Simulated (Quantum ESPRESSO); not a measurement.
# SrCu2As2: which magnetic order is lowest, part 2 of 2

Does SrCu2As2 prefer parallel or opposed moments, or none?

Quantum ESPRESSO 7.5; PBEsol; plane waves with GBRV 1.5 PBEsol potentials, no spin-orbit coupling.

So far: The starting structure; Run 1 (ferro ++).

### 3. Run 2, typed as antiferro q=(1/2,1/2,1/2) +−+−

This order needs a doubled cell of 10 atoms. The wavevector q is in fractions of the reciprocal vectors of the crystal's primitive cell, as the cells of these inputs are built from it; moments change sign between cells as cos(2π q·R).

The input, pw.in:

```
&CONTROL
  calculation = 'scf'
  prefix = 'pwscf'
  outdir = './tmp'
  pseudo_dir = './pseudo'
  disk_io = 'nowf'
/
&SYSTEM
  ibrav = 0
  celldm(1) = 8
  nat = 10
  ntyp = 4
  ecutwfc = 40
  ecutrho = 280
  nbnd = 73
  occupations = 'smearing'
  smearing = 'fd'
  degauss = 0.00734986
  nspin = 2
  starting_magnetization(1) = 0
  starting_magnetization(2) = 0.0263
  starting_magnetization(3) = -0.0263
  starting_magnetization(4) = 0
/
&ELECTRONS
  conv_thr = 2d-08
  electron_maxstep = 150
  mixing_beta = 0.3
/
ATOMIC_SPECIES
Sr     87.6200 sr_pbesol_v1.uspp.F.UPF
Cu1    63.5460 cu_pbesol_v1.2.uspp.F.UPF
Cu2    63.5460 cu_pbesol_v1.2.uspp.F.UPF
As     74.9216 as_pbesol_v1.uspp.F.UPF
CELL_PARAMETERS alat
  -0.9886910320783    0.9886910320783    2.5562940354455
   0.0000000000000    0.0000000000000    2.5562940354455
   0.0000000000000    0.9886910320783    0.0000000000000
ATOMIC_POSITIONS crystal
Sr      0.0000000000    0.0000000000    0.0000000000
Sr      0.5000000000    0.0000000000    0.0000000000
Cu1     0.5000000000    0.7500000000    0.5000000000
Cu2     0.0000000000    0.7500000000    0.5000000000
Cu1     0.0000000000    0.2500000000    0.5000000000
Cu2     0.5000000000    0.2500000000    0.5000000000
As      0.0000000000    0.6297314300    0.0000000000
As      0.5000000000    0.6297314300    0.0000000000
As      0.0000000000    0.3702685700    0.0000000000
As      0.5000000000    0.3702685700    0.0000000000
K_POINTS automatic
4 8 8 0 0 0
```

On the command line:

```console
$ OMP_NUM_THREADS=1 mpirun -n 4 pw.x -nk 4 -in pw.in > pw.out
```

What it wrote:

```text
[banner, memory and clock lines left out]
Program PWSCF v.7.5 starts

     Message from routine setup:
     using ibrav=0 with symmetry is DISCOURAGED, use correct ibrav instead

     bravais-lattice index     =            0
     lattice parameter (alat)  =       8.0000  a.u.
     unit-cell volume          =    1279.3871 (a.u.)^3
     number of atoms/cell      =           10
     number of atomic types    =            4
     number of electrons       =       116.00
     number of Kohn-Sham states=           73
     kinetic-energy cutoff     =      40.0000  Ry
     charge density cutoff     =     280.0000  Ry
     scf convergence threshold =      2.0E-08
     mixing beta               =       0.3000
     number of iterations used =            8  plain     mixing
     Exchange-correlation= SLA  PW   PSX  PSC
                           (   1   4  10   8   0   0   0)

     celldm(1)=   8.000000  celldm(2)=   0.000000  celldm(3)=   0.000000
     celldm(4)=   0.000000  celldm(5)=   0.000000  celldm(6)=   0.000000

     crystal axes: (cart. coord. in units of alat)
               a(1) = (  -0.988691   0.988691   2.556294 )
               a(2) = (   0.000000   0.000000   2.556294 )
               a(3) = (   0.000000   0.988691   0.000000 )

     reciprocal axes: (cart. coord. in units 2 pi/alat)
               b(1) = ( -1.011438  0.000000  0.000000 )
               b(2) = (  1.011438 -0.000000  0.391191 )
               b(3) = (  1.011438  1.011438 -0.000000 )

     PseudoPot. # 1 for Sr read from file:
     sr_pbesol_v1.uspp.F.UPF
     Pseudo is Ultrasoft + core correction, Zval = 10.0

     PseudoPot. # 2 for Cu read from file:
     cu_pbesol_v1.2.uspp.F.UPF
     Pseudo is Ultrasoft + core correction, Zval = 19.0

     PseudoPot. # 3 for Cu read from file:
     cu_pbesol_v1.2.uspp.F.UPF
     Pseudo is Ultrasoft + core correction, Zval = 19.0

     PseudoPot. # 4 for As read from file:
     as_pbesol_v1.uspp.F.UPF
     Pseudo is Ultrasoft + core correction, Zval =  5.0

     atomic species   valence    mass     pseudopotential
     Sr               10.00    87.62000     Sr( 1.00)
     Cu1              19.00    63.54600     Cu( 1.00)
     Cu2              19.00    63.54600     Cu( 1.00)
     As                5.00    74.92160     As( 1.00)

     Starting magnetic structure
     atomic species   magnetization
     Sr              0.000
     Cu1             0.026
     Cu2            -0.026
     As              0.000

     16 Sym. Ops., with inversion, found ( 8 have fractional translation)

   Cartesian axes

     site n.     atom                  positions (alat units)
         1        Sr     tau(   1) = (   0.0000000   0.0000000   0.0000000  )
         2        Sr     tau(   2) = (  -0.4943455   0.4943455   1.2781470  )
         3        Cu1    tau(   3) = (  -0.4943455   0.9886910   3.1953675  )
         4        Cu2    tau(   4) = (   0.0000000   0.4943455   1.9172205  )
         5        Cu1    tau(   5) = (   0.0000000   0.4943455   0.6390735  )
         6        Cu2    tau(   6) = (  -0.4943455   0.9886910   1.9172205  )
         7        As     tau(   7) = (   0.0000000   0.0000000   1.6097787  )
         8        As     tau(   8) = (  -0.4943455   0.4943455   2.8879257  )
         9        As     tau(   9) = (   0.0000000   0.0000000   0.9465153  )
        10        As     tau(  10) = (  -0.4943455   0.4943455   2.2246624  )

     number of k points=    39  Fermi-Dirac smearing, width (Ry)=  0.0073
                       cart. coord. in units 2pi/alat
        k(    1) = (   0.0000000   0.0000000   0.0000000), wk =   0.0039062
        k(    2) = (   0.1264298   0.1264298   0.0000000), wk =   0.0156250
        k(    3) = (   0.2528596   0.2528596   0.0000000), wk =   0.0156250
        k(    4) = (   0.3792894   0.3792894   0.0000000), wk =   0.0156250
        k(    5) = (  -0.5057192  -0.5057192   0.0000000), wk =   0.0039062
        [... 34 further k-points ...]

     Dense  grid:   101161 G-vectors     FFT dimensions: ( 128, 120,  45)

     Smooth grid:    43707 G-vectors     FFT dimensions: (  96,  90,  32)

     Generating pointlists ...
     new r_m :   0.3192 (alat units)  2.5535 (a.u.) for type    1
     new r_m :   0.2401 (alat units)  1.9211 (a.u.) for type    2
     new r_m :   0.2401 (alat units)  1.9211 (a.u.) for type    3
     new r_m :   0.2401 (alat units)  1.9211 (a.u.) for type    4

     Initial potential from superposition of free atoms

     starting charge     111.9375, renormalised to     116.0000

     negative rho (up, down):  6.654E-02 6.654E-02
     Starting wfcs are   94 randomized atomic wfcs

     Self-consistent Calculation

     iteration #  1     ecut=    40.00 Ry     beta= 0.30
     Davidson diagonalization with overlap
     ethr =  1.00E-02,  avg # of iterations =  3.4

     negative rho (up, down):  6.538E-02 6.538E-02

     total energy              =   -1913.32199718 Ry
     estimated scf accuracy    <       4.61064812 Ry

     total magnetization       =    -0.00 Bohr mag/cell
     absolute magnetization    =     0.82 Bohr mag/cell

     iteration #  2     ecut=    40.00 Ry     beta= 0.30
     Davidson diagonalization with overlap
     ethr =  3.97E-03,  avg # of iterations =  3.0

     negative rho (up, down):  6.511E-02 6.512E-02

     total energy              =   -1914.34513025 Ry
     estimated scf accuracy    <       1.81208906 Ry

     total magnetization       =     0.00 Bohr mag/cell
     absolute magnetization    =     0.20 Bohr mag/cell

     [... further iterations left out ...]

     iteration # 16     ecut=    40.00 Ry     beta= 0.30
     Davidson diagonalization with overlap
     ethr =  2.45E-11,  avg # of iterations =  5.0

     negative rho (up, down):  6.619E-02 6.619E-02

     total energy              =   -1914.47883442 Ry
     estimated scf accuracy    <       0.00000003 Ry

     total magnetization       =    -0.00 Bohr mag/cell
     absolute magnetization    =     0.00 Bohr mag/cell

     iteration # 17     ecut=    40.00 Ry     beta= 0.30
     Davidson diagonalization with overlap
     ethr =  2.45E-11,  avg # of iterations =  1.1

     negative rho (up, down):  6.619E-02 6.619E-02

     Magnetic moment per site  (integrated on atomic sphere of radius R)
     atom   1 (R=0.319)  charge=  8.2842  magn=  0.0000
     atom   2 (R=0.319)  charge=  8.2842  magn=  0.0000
     atom   3 (R=0.240)  charge= 17.5998  magn=  0.0000
     atom   4 (R=0.240)  charge= 17.5998  magn= -0.0000
     atom   5 (R=0.240)  charge= 17.5998  magn=  0.0000
     atom   6 (R=0.240)  charge= 17.5998  magn= -0.0000
     atom   7 (R=0.240)  charge=  2.7220  magn= -0.0000
     atom   8 (R=0.240)  charge=  2.7221  magn=  0.0000
     atom   9 (R=0.240)  charge=  2.7221  magn=  0.0000
     atom  10 (R=0.240)  charge=  2.7220  magn= -0.0000

     End of self-consistent calculation

     [... lines left out ...]
     the Fermi energy is    10.6494 ev

!    total energy              =   -1914.47883441 Ry
     estimated scf accuracy    <       0.00000001 Ry
     smearing contrib. (-TS)   =      -0.00920926 Ry
     internal energy E=F+TS    =   -1914.46962515 Ry

     The total energy is F=E-TS. E is the sum of the following terms:
     one-electron contribution =   -1637.42616750 Ry
     hartree contribution      =     868.19664326 Ry
     xc contribution           =    -315.30739330 Ry
     ewald contribution        =    -829.93270761 Ry

     total magnetization       =    -0.00 Bohr mag/cell
     absolute magnetization    =     0.00 Bohr mag/cell

     convergence has been achieved in  17 iterations
```

Run time: 10 min. Hardware: 4 MPI ranks of Intel Xeon Platinum 8259CL at 2.50GHz (Skylake/Cascade Lake), shared host; peak memory 1.8 GiB; 41 min of CPU time.

The spin moment in the atom's sphere vanishes on all atoms.

Numbers from this step:

```
smearing term TS       : 0.1253 eV
magnetization          : 0 μB
absolute magnetization : 0 μB
final state            : non-magnetic
```

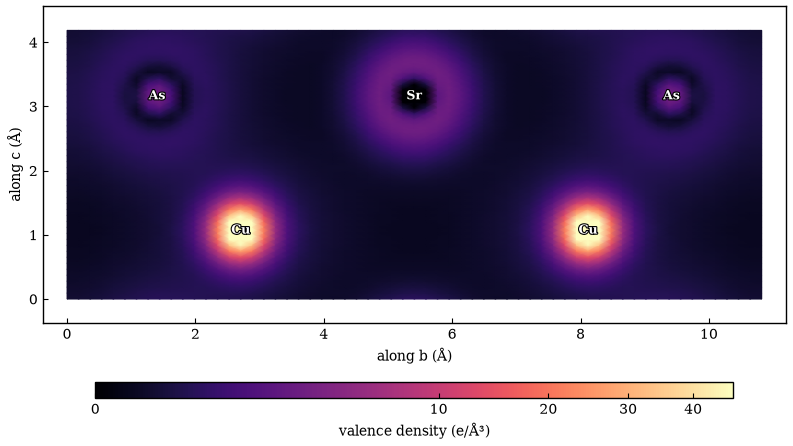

Valence density in the bc plane at fractional x = 0.000, with atoms of Sr and Cu and As within 0.2 Å of it. It is the smooth field of the valence electrons, not physical close to the nuclei. The map starts off the cell's origin, so that atoms lie inside it. The colour scale is stretched toward low values.

### 4. Run 3, typed as antiferro +−

The input, pw.in:

```
&CONTROL
  calculation = 'scf'
  prefix = 'pwscf'
  outdir = './tmp'
  pseudo_dir = './pseudo'
  disk_io = 'nowf'
/
&SYSTEM
  ibrav = 0
  celldm(1) = 8
  nat = 5
  ntyp = 4
  ecutwfc = 40
  ecutrho = 280
  nbnd = 39
  occupations = 'smearing'
  smearing = 'fd'
  degauss = 0.00734986
  nspin = 2
  starting_magnetization(1) = 0
  starting_magnetization(2) = 0.0263
  starting_magnetization(3) = -0.0263
  starting_magnetization(4) = 0
/
&ELECTRONS
  conv_thr = 1d-08
  electron_maxstep = 150
  mixing_beta = 0.3
/
ATOMIC_SPECIES
Sr     87.6200 sr_pbesol_v1.uspp.F.UPF
Cu1    63.5460 cu_pbesol_v1.2.uspp.F.UPF
Cu2    63.5460 cu_pbesol_v1.2.uspp.F.UPF
As     74.9216 as_pbesol_v1.uspp.F.UPF
CELL_PARAMETERS alat
  -0.4943455160391    0.4943455160391    1.2781470177227
   0.4943455160391   -0.4943455160391    1.2781470177227
   0.4943455160391    0.4943455160391   -1.2781470177227
ATOMIC_POSITIONS crystal
Sr      0.0000000000    0.0000000000    0.0000000000
Cu1     0.2500000000    0.7500000000    0.5000000000
Cu2     0.7500000000    0.2500000000    0.5000000000
As      0.6297314300    0.6297314300    0.0000000000
As      0.3702685700    0.3702685700    0.0000000000
K_POINTS automatic
8 8 8 0 0 0
```

What it wrote:

```text
     [... lines left out ...]
Program PWSCF v.7.5 starts
     [... lines left out ...]
     number of atoms/cell      =            5
     [... lines left out ...]
     number of electrons       =        58.00
     number of Kohn-Sham states=           39
     kinetic-energy cutoff     =      40.0000  Ry
     charge density cutoff     =     280.0000  Ry
     scf convergence threshold =      1.0E-08
     [... lines left out ...]
      8 Sym. Ops. (no inversion) found
     [... lines left out ...]
     number of k points=    59  Fermi-Dirac smearing, width (Ry)=  0.0073
     [... lines left out ...]
     iteration # 15     ecut=    40.00 Ry     beta= 0.30
     [... lines left out ...]
     Magnetic moment per site  (integrated on atomic sphere of radius R)
     atom   1 (R=0.319)  charge=  8.2842  magn= -0.0000
     atom   2 (R=0.240)  charge= 17.5994  magn=  0.0000
     atom   3 (R=0.240)  charge= 17.5994  magn=  0.0000
     atom   4 (R=0.240)  charge=  2.7223  magn=  0.0000
     atom   5 (R=0.240)  charge=  2.7223  magn=  0.0000
     [... lines left out ...]
     the Fermi energy is    10.6495 ev
!    total energy              =    -957.23941717 Ry
     estimated scf accuracy    <          3.8E-09 Ry
     smearing contrib. (-TS)   =      -0.00460478 Ry
     [... lines left out ...]
     total magnetization       =     0.00 Bohr mag/cell
     absolute magnetization    =     0.00 Bohr mag/cell
     convergence has been achieved in  15 iterations
```

The job ended after 2.6 min (4 MPI ranks; peak memory 0.83 GiB; 10 min of CPU time).

The spin moment in the atom's sphere vanishes on all atoms.

Read from the output:

```
smearing term TS       : 0.06265 eV
magnetization          : 0 μB
absolute magnetization : 0 μB
final state            : non-magnetic
```

### 5. Start 4: no spin polarisation

The input, pw.in:

```
&CONTROL
  calculation = 'scf'
  prefix = 'pwscf'
  outdir = './tmp'
  pseudo_dir = './pseudo'
  disk_io = 'nowf'
/
&SYSTEM
  ibrav = 0
  celldm(1) = 8
  nat = 5
  ntyp = 3
  ecutwfc = 40
  ecutrho = 280
  nbnd = 39
  occupations = 'smearing'
  smearing = 'fd'
  degauss = 0.00734986
/
&ELECTRONS
  conv_thr = 1d-08
  electron_maxstep = 150
  mixing_beta = 0.3
/
ATOMIC_SPECIES
Sr     87.6200 sr_pbesol_v1.uspp.F.UPF
Cu     63.5460 cu_pbesol_v1.2.uspp.F.UPF
As     74.9216 as_pbesol_v1.uspp.F.UPF
CELL_PARAMETERS alat
  -0.4943455160391    0.4943455160391    1.2781470177227
   0.4943455160391   -0.4943455160391    1.2781470177227
   0.4943455160391    0.4943455160391   -1.2781470177227
ATOMIC_POSITIONS crystal
Sr      0.0000000000    0.0000000000    0.0000000000
Cu      0.2500000000    0.7500000000    0.5000000000
Cu      0.7500000000    0.2500000000    0.5000000000
As      0.6297314300    0.6297314300    0.0000000000
As      0.3702685700    0.3702685700    0.0000000000
K_POINTS automatic
8 8 8 0 0 0
```

What it wrote:

```text
     [... lines left out ...]
Program PWSCF v.7.5 starts
     [... lines left out ...]
     number of atoms/cell      =            5
     [... lines left out ...]
     number of electrons       =        58.00
     number of Kohn-Sham states=           39
     kinetic-energy cutoff     =      40.0000  Ry
     charge density cutoff     =     280.0000  Ry
     scf convergence threshold =      1.0E-08
     [... lines left out ...]
     16 Sym. Ops., with inversion, found
     [... lines left out ...]
     number of k points=    59  Fermi-Dirac smearing, width (Ry)=  0.0073
     [... lines left out ...]
     iteration # 14     ecut=    40.00 Ry     beta= 0.30
     [... lines left out ...]
     the Fermi energy is    10.6495 ev
!    total energy              =    -957.23942437 Ry
     estimated scf accuracy    <          6.2E-09 Ry
     smearing contrib. (-TS)   =      -0.00460474 Ry
     [... lines left out ...]
     convergence has been achieved in  14 iterations
```

Wall time 72 s (4 MPI ranks); peak memory 0.54 GiB.

Read from the output:

- smearing term TS: 0.06265 eV
- final state: non-magnetic (no spin polarisation)

### 6. Ranking

An order is kept where moments of 0.15 μB or more survive with the typed signs; meshes match where a doubled cell samples the same k points as the first cell.

Orders:

```
                         start   final state  typed order kept  energy over the lowest (meV a seeded atom)  largest site moment (μB)  net moment (μB a cell of the first run)  mesh matched  CPU time (s)
                      ferro ++  non-magnetic                no                                     0.04896                         0                                        0           yes         633.4
antiferro q=(1/2,1/2,1/2) +-+-  non-magnetic                no                                     0.04874                         0                                        0           yes          2440
                  antiferro +-  non-magnetic                no                                     0.04899                         0                                        0           yes         613.4
          no spin polarisation  non-magnetic                 -                                           0                         0                                        0           yes         287.2
```

### 7. Outcome

| Property | Result |
| --- | --- |
| lowest state found | non-magnetic (from ferro ++, antiferro q=(1/2,1/2,1/2) +-+-, antiferro +- and no spin polarisation) |
| largest site moment | 0 μB |

What this shows: The lowest state carries no moment, and no start kept one. This is the lowest of 4 collinear or spinless starts, no proof of the ground state. Energies are free energies at an electronic temperature of 1160 K, which lowers moments and differences where the moments are itinerant.

[Logs and program files are shortened in this print: banners, set-up blocks, solver, clock and traceback lines can be left out without a mark of their own.]

[Logs are printed without paths, hosts, clocks, repeated set-up lines and the standing remarks that a program may print on its own settings, such as how far it seeks lower states.]

[Hosts, paths, dates, database ids (printed as entryN), source tags and the programs' standing remarks are cut or masked in the printed files.]

[Where a cell is said to come from a database of computed structures, the database is the Materials Project.]
